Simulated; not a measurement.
## Where V_Rb puts its levels in the gap of Rb2SiF6 (Fm-3m)

Aim: at which Fermi levels does V_Rb in Rb2SiF6 (Fm-3m) change its charge? The model is a cell of 36 host atoms with 1 Rb taken out.

Program: an electronic-structure code. Level of theory: place-levels on PBEsol runs: charge-transition levels and formation energies with image-charge correction and potential alignment at the atomic sites; PAW set soft_1. Results are calculated unless marked as measured.

**1. Set-up**

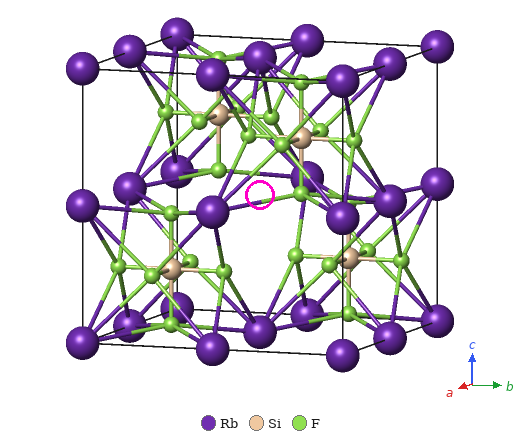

The cell as given, slightly off an axis (rubidium purple, silicon light orange, fluorine green). A ring marks the centre wherever it is empty. Bonds to atoms that aren't drawn are left out. Some periodic images of atoms are drawn too.

The cell holds 35 atoms: 7 Rb, 4 Si and 24 F. Its edges and angles: a = 8.419 Å, b = 8.419 Å, c = 8.419 Å, α = 90.0°, β = 90.0°, γ = 90.0°. It derives from Rb2SiF6 (space group Fm-3m). Nearest the centre at fractional (0.750, 0.250, 0.250): F31 at 3.00 Å, F30 at 3.00 Å, F35 at 3.00 Å, F34 at 3.00 Å, F24 at 3.00 Å, F19 at 3.00 Å, F14 at 3.00 Å, F16 at 3.00 Å.

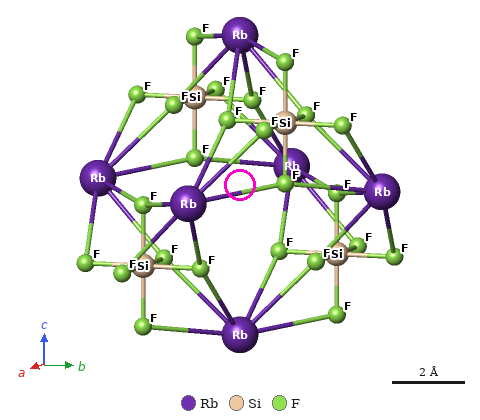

The atoms within 5 Å of the centre. A ring marks the centre wherever it is empty.

The host's dielectric constants go in as inputs: 1.95 for the electrons alone, 5.55 with the ions, computed on the host (DFPT, PBEsol).

The cell's shortest repeat is 8.4 Å.

**2. Charge states**

A transition level is the Fermi level at which two charge states cost the same, so each charge needs its own total energy, at its own relaxed structure.

Each atom starts 0.05 Å or so off its site in a random direction: a symmetric start keeps its symmetry, and would miss off-centre moves and Jahn–Teller distortions. Forces are taken at the zone centre alone. The cell holds 1 electron more than the neutral one, with a uniform background that keeps it neutral on the whole.

The sampling was tested on the host first: at the k-points planned (1x1x1 Gamma-centred) its energy lies 0.001 eV an atom from the dense-mesh value, under the bound of 0.02 eV set for this test; that bounds the host's error, not the defect's.

One state's input; the others differ in charge, spin, start and seed, and in occupations where the table says so.

qm1.relax/input.yaml reads:

```yaml
crystal:
  lattice:
    - [8.41925555, 0.0, 0.0]
    - [0.0, 8.41925555, 0.0]
    - [0.0, 0.0, 8.41925555]
  atoms:
    - { symbol: Rb, position: [0.25, 0.25, 0.75] }
    - { symbol: Rb, position: [0.25, 0.75, 0.25] }
    - { symbol: Rb, position: [0.75, 0.75, 0.75] }
    - { symbol: Rb, position: [0.25, 0.25, 0.25] }
    - { symbol: Rb, position: [0.25, 0.75, 0.75] }
    - { symbol: Rb, position: [0.75, 0.25, 0.75] }
    - { symbol: Rb, position: [0.75, 0.75, 0.25] }
    - { symbol: Si, position: [0.0, 0.0, 0.0] }
    - { symbol: Si, position: [0.0, 0.5, 0.5] }
    - { symbol: Si, position: [0.5, 0.0, 0.5] }
    - { symbol: Si, position: [0.5, 0.5, 0.0] }
    - { symbol: F, position: [0.0, 0.29734427, 0.5] }
    - { symbol: F, position: [0.0, 0.79734427, 0.0] }
    - { symbol: F, position: [0.5, 0.29734427, 0.0] }
    - { symbol: F, position: [0.5, 0.79734427, 0.5] }
    - { symbol: F, position: [0.0, 0.0, 0.20265573] }
    - { symbol: F, position: [0.0, 0.5, 0.70265573] }
    - { symbol: F, position: [0.5, 0.0, 0.70265573] }
    - { symbol: F, position: [0.5, 0.5, 0.20265573] }
    - { symbol: F, position: [0.0, 0.0, 0.79734427] }
    - { symbol: F, position: [0.0, 0.5, 0.29734427] }
    - { symbol: F, position: [0.5, 0.0, 0.29734427] }
    - { symbol: F, position: [0.5, 0.5, 0.79734427] }
    - { symbol: F, position: [0.0, 0.20265573, 0.0] }
    - { symbol: F, position: [0.0, 0.70265573, 0.5] }
    - { symbol: F, position: [0.5, 0.20265573, 0.5] }
    - { symbol: F, position: [0.5, 0.70265573, 0.0] }
    - { symbol: F, position: [0.29734427, 0.0, 0.5] }
    - { symbol: F, position: [0.29734427, 0.5, 0.0] }
    - { symbol: F, position: [0.79734427, 0.0, 0.0] }
    - { symbol: F, position: [0.79734427, 0.5, 0.5] }
    - { symbol: F, position: [0.20265573, 0.0, 0.0] }
    - { symbol: F, position: [0.20265573, 0.5, 0.5] }
    - { symbol: F, position: [0.70265573, 0.0, 0.5] }
    - { symbol: F, position: [0.70265573, 0.5, 0.0] }
  host:
    repeats: [1, 1, 1]
    atoms:
      - { symbol: Rb, position: [0.25, 0.25, 0.75] }
      - { symbol: Rb, position: [0.25, 0.75, 0.25] }
      # ... 34 more atoms of the perfect host
total_charge: -1
basis:
  ecutwfc: 420
  xc_grid: 2
hamiltonian:
  xc: pbesol
  pseudopotentials: { kind: paw, paw: { folder: soft_1 }, xc_functional: pbe }
kpoints:
  mp_grid: { grid: [1, 1, 1] }
scf:
  occupations: { method: fixed }
  max_iter: 60
output:
  forces: true
  charged_corrections:
    epsilon: 1.95
    static_epsilon: 5.55
    defect_position: [0.75, 0.25, 0.25]
relax:
  f_tol: 0.02
  max_steps: 80
  random_displacement: { amplitude: 0.05, seed: 6717 }
checkpoint:
  write: "../qm1.relax.run"
  compress: false
  write_wavefunctions: true
  write_every: 100000
```

On the command line:

```sh
dft run input.yaml --threads 4 --pin off --max-ram 15073MiB --backend cpu --events-out ev --progress --plain --runs-dir out
```

The run of this state that the levels use, under PBEsol:

qm1.point/input.yaml reads:

```yaml
crystal:
  checkpoint: "../qm1.relax.run"
  host: checkpoint
total_charge: -1
basis:
  ecutwfc: 420
  xc_grid: 2
hamiltonian:
  xc: pbesol
  pseudopotentials: { kind: paw, paw: { folder: soft_1 }, xc_functional: pbe }
kpoints:
  mp_grid: { grid: [1, 1, 1] }
scf:
  occupations: { method: fermi_dirac, width: 0.01 }
  max_iter: 60
output:
  forces: true
  eigenvalues: true
  charged_corrections:
    epsilon: 1.95
    static_epsilon: 5.55
    defect_position: [0.75, 0.25, 0.25]
  eigenstates: { localisation: true }
  populations: true
  band_densities: [{ bands: [v1, v1] }, { bands: [c1, c1] }]
  write_density: true
  write_potential: true
  volumetric_format: npy
checkpoint:
  read: "../qm1.relax.run"
  write: "../qm1.point.run"
  compress: false
  write_wavefunctions: false
  write_every: 100000
```

Relaxations under PBEsol at the zone centre alone; times on 4 threads of Arm Neoverse V2, shared host:

```
charge  moment (μB)  occupations        outcome  steps  largest displacement against the far atoms (Å)   time
    −1            0        fixed      converged      5                                            0.11  8.4 s
     0            1        fixed  not converged      -                                               -   16 s
     0            1  fermi-dirac      converged      5                                            0.10   37 s
    +1            0        fixed  not converged      -                                               -  6.7 s
    +1            0  fermi-dirac      converged      5                                            0.08   27 s
    +1            2        fixed  not converged      -                                               -   15 s
    +1            2  fermi-dirac      converged      4                                            0.08   37 s
```

Single points under PBEsol at the zone centre alone; times on 4 threads of Arm Neoverse V2, shared host:

```
charge  moment (μB)  occupations    outcome   time
    −1            0  fermi-dirac  converged  2.5 s
     0            1  fermi-dirac  converged  6.4 s
    +1            0  fermi-dirac  converged  2.4 s
    +1            2  fermi-dirac  converged  6.8 s
```

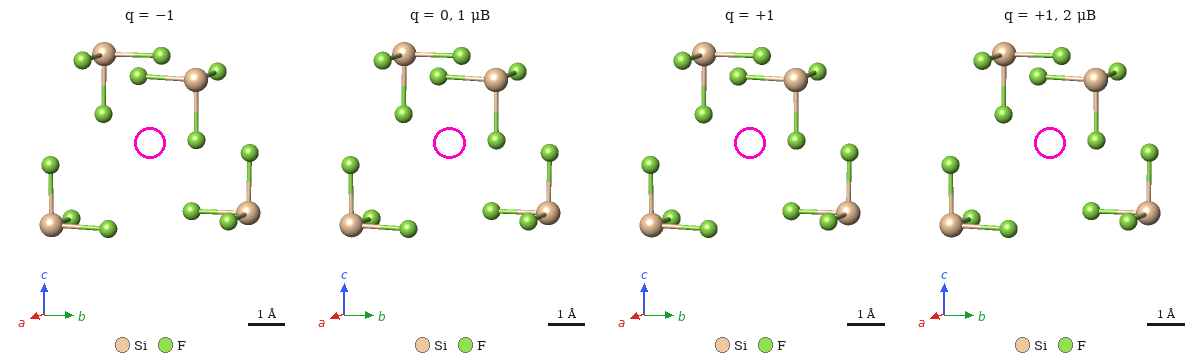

The structures near the centre after relaxation with PBEsol, by charge. A ring marks the centre wherever it is empty.

Distances (Å) from the ideal centre to the nearest atoms after relaxation with PBEsol:

| charge | moment (μB) | 1. | 2. | 3. | 4. | 5. | 6. |
| --- | --- | --- | --- | --- | --- | --- | --- |
| −1 | 0 | F 3.10 | F 3.10 | F 3.10 | F 3.10 | F 3.10 | F 3.10 |
| 0 | 1 | F 3.08 | F 3.08 | F 3.08 | F 3.09 | F 3.09 | F 3.09 |
| +1 | 0 | F 3.07 | F 3.07 | F 3.07 | F 3.07 | F 3.07 | F 3.07 |
| +1 | 2 | F 3.06 | F 3.07 | F 3.07 | F 3.07 | F 3.07 | F 3.07 |

**3. place-levels, PBEsol, the zone centre alone**

A charged cell interacts with its images and the background, and its potential has another zero than the host's. place-levels removes the first by a point-charge model, screened by the static dielectric constant since the ions have relaxed around the charge, and the second by comparing potentials at atoms far from the defect.

The host is a run of the defect-free crystal in the same cutoffs, grids and k-points, so that basis and sampling errors cancel in part in the differences. Its band edges come from a run of the primitive cell that searches the zone for them. Chemical potentials are energies per atom of Rb (bcc), run with the same functional and cutoff.

levels.point.yaml reads:

```yaml
host:
  run: host.point.run
  levels_from: { run: edges.point.run }
states: [qm1.point.run, q0_M1.point.run, qp1.point.run, qp1_M2.point.run]
geometry_from:
  qm1.point.run: qm1.relax.run
  q0_M1.point.run: q0_M1.relax_smeared.run
  qp1.point.run: qp1.relax_smeared.run
  qp1_M2.point.run: qp1_M2.relax_smeared.run
  host.point.run: host.relax.run
chemical_potentials:
  Rb:
    energy: -3217.00548
    dataset: <sha256 of the dataset>
epsilon: 1.95
static_epsilon: 5.55
vertical:
  - { from: qm1.point.run, to: qm1.point_neutral.run }
  - { from: qp1.point.run, to: qp1.point_neutral.run }
  - { from: qp1_M2.point.run, to: qp1_M2.point_neutral.run }
```

On the command line:

```sh
dft place-levels levels.point.yaml -- --threads 4 --pin off --max-ram 15073MiB
```

Numbers of over 12 decimals in the logs are rounded to 6 here.

Log:

```text
[... repeated set-up lines and file paths are left out, and long positions are rounded to six places ...]
(+1/0) 0.000 eV above the valence edge (-0.153 eV without the band-filling correction), 7.255 eV under the conduction edge
(0/-1) 0.340 eV above the valence edge, 6.915 eV under the conduction edge
formation energy of charge +1: +7.009 eV with the Fermi level at the valence edge
formation energy of charge 0: +7.009 eV with the Fermi level at the valence edge
formation energy of charge -1: +7.349 eV with the Fermi level at the valence edge
vertical -1 to 0: no energy, since no alignment is typed
  the change from vertical[0].from (qm1.point.run) to vertical[0].to (qm1.point_neutral.run): by its potential at epsilon 1.95 it stands at 0.252 0.751 0.747, with an rms radius of about 6.5 Å (3.8 3.8 3.8 Å across the planes of the cell's vectors); [...]
vertical +1 to 0: no energy, since no alignment is typed
  the change from vertical[1].from (qp1.point.run) to vertical[1].to (qp1.point_neutral.run): by its potential at epsilon 1.95 it stands at 0.249 0.751 0.750, with an rms radius of about 6.8 Å (3.9 3.9 3.9 Å across the planes of the cell's vectors); [...]
vertical +1 to 0: no energy, since no alignment is typed
  the change from vertical[2].from (qp1_M2.point.run) to vertical[2].to (qp1_M2.point_neutral.run): by its potential at epsilon 1.95 it is spread over the cell along a vector, with an rms radius of about 7.0 Å (4.1 4.1 4.1 Å across the planes of the cell's [...]
  edges by pbesol of host.levels_from (edges.point.run), its mesh sampled to repeats of 35.72 Å (the valence edge -0.001 eV and the conduction edge -0.001 eV from those of the host's own run), gap 7.255 eV; the host is sampled to repeats of 8.42 Å
  the defect's cells are sampled to repeats of 8.42 Å, like sampling
  charge +1: -44257.2075 eV with its correction of -0.629 eV, at epsilon 5.55, aligned at sites: -1.0659 eV, mean over 19 atomic sites at or beyond 4.21 Å from the defect at [0.7500, 0.2500, 0.2500], with +0.000000 for the charge's moments and without [...]
  states[3] (qp1_M2.point.run): levels filled in part (TS 0.034 eV): its energy is of no whole electron's
  charge 0: +0.000 eV for its dipole among its images, +0.000 omitted
  states[1] (q0_M1.point.run): levels filled in part (TS 0.025 eV): its energy is of no whole electron's
  charge -1: -44255.5052 eV with its correction of +0.958 eV, at epsilon 5.55, aligned at sites: -0.5212 eV, mean over 19 atomic sites at or beyond 4.21 Å from the defect at [0.7500, 0.2500, 0.2500], with +0.000000 for the charge's moments and without [...]
  charge +1: states[2] (qp1.point.run) stands 0.077 eV higher, with a moment of 0.00 μB against 2.00
  states[2] (qp1.point.run): levels filled in part (TS 0.051 eV): its energy is of no whole electron's
  of states[3] (qp1_M2.point.run): it parts from the run at its places by a charge that spreads by about 4.1 Å along one vector (1.5 Å or more is wide), by its potential at epsilon 1.95, taken for that of held ions (one typed too small widens it), where the [...]
  of states[1] (q0_M1.point.run): its only k-point is the zone centre, where a defect's energies can be off by tenths of an eV or more: see "From the zone centre to a mesh" in the quickstart; stability_check_not_made
  of states[0] (qm1.point.run): it parts from the run at its places by a charge that spreads by about 3.8 Å along one vector (1.5 Å or more is wide), by its potential at epsilon 1.95, taken for that of held ions (one typed too small widens it), where the cell [...]
  of states[2] (qp1.point.run): it parts from the run at its places by a charge that spreads by about 3.9 Å along one vector (1.5 Å or more is wide), by its potential at epsilon 1.95, taken for that of held ions (one typed too small widens it), where the cell [...]
  of vertical[0].from (qm1.point.run): its only k-point is the zone centre, where a defect's energies can be off by tenths of an eV or more: see "From the zone centre to a mesh" in the quickstart; [...]
  vertical[0].to (qm1.point_neutral.run): levels filled in part (TS 0.025 eV): its energy is of no whole electron's
  of vertical[0].to (qm1.point_neutral.run): its only k-point is the zone centre, where a defect's energies can be off by tenths of an eV or more: see "From the zone centre to a mesh" in the quickstart
  vertical[1].from (qp1.point.run): levels filled in part (TS 0.051 eV): its energy is of no whole electron's
  of vertical[1].from (qp1.point.run): its only k-point is the zone centre, where a defect's energies can be off by tenths of an eV or more: see "From the zone centre to a mesh" in the quickstart; [...]
  vertical[1].to (qp1.point_neutral.run): levels filled in part (TS 0.025 eV): its energy is of no whole electron's
  of vertical[1].to (qp1.point_neutral.run): its only k-point is the zone centre, where a defect's energies can be off by tenths of an eV or more: see "From the zone centre to a mesh" in the quickstart
  vertical[2].from (qp1_M2.point.run): levels filled in part (TS 0.034 eV): its energy is of no whole electron's
  of vertical[2].from (qp1_M2.point.run): its only k-point is the zone centre, where a defect's energies can be off by tenths of an eV or more: see "From the zone centre to a mesh" in the quickstart; [...]
  vertical[2].to (qp1_M2.point_neutral.run): levels filled in part (TS 0.025 eV): its energy is of no whole electron's
  of vertical[2].to (qp1_M2.point_neutral.run): its only k-point is the zone centre, where a defect's energies can be off by tenths of an eV or more: see "From the zone centre to a mesh" in the quickstart
```

The job ended after 0.36 s (4 threads of Arm Neoverse V2, shared host).

Under PBEsol the gap is 7.26 eV, (+1/0) 0.00 (with band filling), (0/−1) 0.34 eV.

Levels between the charges placed, in eV above the valence top:

```csv
,gap (eV),(+1/0),(0/−1)
PBEsol,7.26,0.00,0.34
```

Corrections by state:

| charge | moment (μB) | image terms and alignment (eV) | band filling (eV) | ε used | over the lowest of its charge, as the program ranks them, band filling apart (eV) |
| --- | --- | --- | --- | --- | --- |
| +1 | 2.0 | -0.629 | -0.153 | 5.55 | 0.000 |
| 0 | 1.0 | 0.000 | - | - | 0.000 |
| −1 | 0.0 | 0.958 | - | 5.55 | 0.000 |
| +1 | 0.0 | -0.632 | - | 5.55 | 0.077 |

The charged structures listed were also run neutral, and place-levels reads from each pair, by the potential or the spins, how wide the charge is by which they differ; that can be the carrier of either run.

| charge | rms radius (Å) | spread where it is widest against the cell (Å) | wide from (Å) | reading |
| --- | --- | --- | --- | --- |
| +1 | 7.0 | 4.07 | 1.46 | wide |
| −1 | 6.5 | 3.78 | 1.46 | wide |

The neutral runs of these pairs need not share the spin of the lowest neutral state, and very wide values only mean spread over the cell.

From the program's caveats on the states, each cut to its opening words:

- charge +1 (2 μB): it parts from the run at its places by a charge that spreads by about 4.1 Å along one vector (1.5 Å or more is wide), by its potential at epsilon 1.95, taken [...]
- charge +1 (2 μB), 0 (1 μB), −1, +1: its only k-point is the zone centre, where a defect's energies can be off by tenths of an eV or more
- charge +1 (2 μB): a band-filling correction moves a carrier to the host's band edge, which changes its energy by -0.153 eV
- charge +1 (2 μB): its alignment with the host at atomic sites is doubtful: the mean over the far sites moves by +0.2236 eV from their farther parts to their nearer, more than [...]
- charge 0 (1 μB): flagged: stability check not made
- charge −1: it parts from the run at its places by a charge that spreads by about 3.8 Å along one vector (1.5 Å or more is wide), by its potential at epsilon 1.95, taken [...]
- charge −1: its alignment with the host at atomic sites is doubtful: the mean over the far sites moves by -0.2797 eV from their farther parts to their nearer, more than [...]
- charge +1: it parts from the run at its places by a charge that spreads by about 3.9 Å along one vector (1.5 Å or more is wide), by its potential at epsilon 1.95, taken [...]
- charge +1: its alignment with the host at atomic sites is doubtful: the mean over the far sites moves by +0.2185 eV from their farther parts to their nearer, more than [...]

Chemical potentials of the elements' reference phases, run alike. Formation energies (elemental references), with the Fermi level at the valence top and at the conduction bottom (gap 7.26 eV):

```
charge  at valence top (eV)  at conduction bottom (eV)  correction included (eV)
    +1                 7.01                      14.26                     -0.78
     0                 7.01                       7.01                      0.00
    −1                 7.35                       0.09                      0.96
```

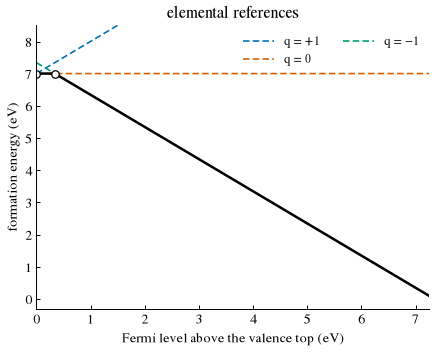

Formation energy against Fermi level; the thick line follows the lowest charge state and circles mark the transition levels.

**4. Placing the levels, PBEsol, k-mesh 1x1x1 quarter point**

The energy is taken again at one point at (¼, ¼, ¼), on the same structure.

qm1.s0/input.yaml reads:

```yaml
crystal:
  checkpoint: "../qm1.relax.run"
  host: checkpoint
total_charge: -1
basis:
  ecutwfc: 420
  xc_grid: 2
hamiltonian:
  xc: pbesol
  pseudopotentials: { kind: paw, paw: { folder: soft_1 }, xc_functional: pbe }
kpoints:
  mp_grid: { grid: [1, 1, 1], shift: [0.25, 0.25, 0.25] }
scf:
  occupations: { method: fermi_dirac, width: 0.01 }
  max_iter: 60
output:
  forces: true
  eigenvalues: true
  charged_corrections:
    epsilon: 1.95
    static_epsilon: 5.55
    defect_position: [0.75, 0.25, 0.25]
checkpoint:
  read: "../qm1.relax.run"
  write: "../qm1.s0.run"
  compress: false
  write_wavefunctions: false
  write_every: 100000
```

It took 4.8 s on 4 threads; peak memory 0.8 GiB; 16 s of CPU time.

levels.s0.yaml reads:

```yaml
host:
  run: host.s0.run
  levels_from: { run: edges.s0.run }
states: [qm1.s0.run, q0_M1.s0.run, qp1.s0.run, qp1_M2.s0.run]
geometry_from:
  qm1.s0.run: qm1.relax.run
  q0_M1.s0.run: q0_M1.relax_smeared.run
  qp1.s0.run: qp1.relax_smeared.run
  qp1_M2.s0.run: qp1_M2.relax_smeared.run
  host.s0.run: host.relax.run
chemical_potentials:
  Rb:
    energy: -3217.00548
    dataset: <sha256 of the dataset>
```

On the command line:

```sh
dft place-levels levels.s0.yaml -- --threads 4 --pin off --max-ram 15073MiB
```

Log:

```text
[...]
(0/-1) 0.309 eV above the valence edge, 6.946 eV under the conduction edge
formation energy of charge +1: +7.046 eV with the Fermi level at the valence edge
formation energy of charge 0: +7.046 eV with the Fermi level at the valence edge
formation energy of charge -1: +7.355 eV with the Fermi level at the valence edge
  edges by pbesol of host.levels_from (edges.s0.run), its mesh sampled to repeats of 35.72 Å (the valence edge +0.029 eV and the conduction edge -0.685 eV from those of the host's own run), gap 7.255 eV; the host is sampled to repeats of 11.91 Å
[... the lines on each state left out ...]
```

Run time: 0.2 s. Hardware: 4 threads.

Under PBEsol the gap is 7.26 eV, (+1/0) 0.00 (with band filling), (0/−1) 0.31 eV; the stage before (PBEsol, at other k-points) gave a gap of 7.26 eV and levels within 0.03 eV of these.

(Continued in part 2 of 2.)

[Logs are printed without paths, hosts, clocks, repeated set-up lines and the standing remarks that a program may print on its own settings, such as how far it seeks lower states.]

[Hosts, paths, dates, database ids (printed as entryN), source tags and the programs' standing remarks are cut or masked in the printed files.]

[Where a table of states has a column of steps, it counts the stored structures, which are thinned; the runs took as many ionic steps or more.]

[A defect's name tells the site on which it was built; relaxed atoms can leave that site.]

[For some hosts the program warned that the k-mesh of the response run may be too coarse for force constants and the static dielectric constant; such warnings are not shown here.]
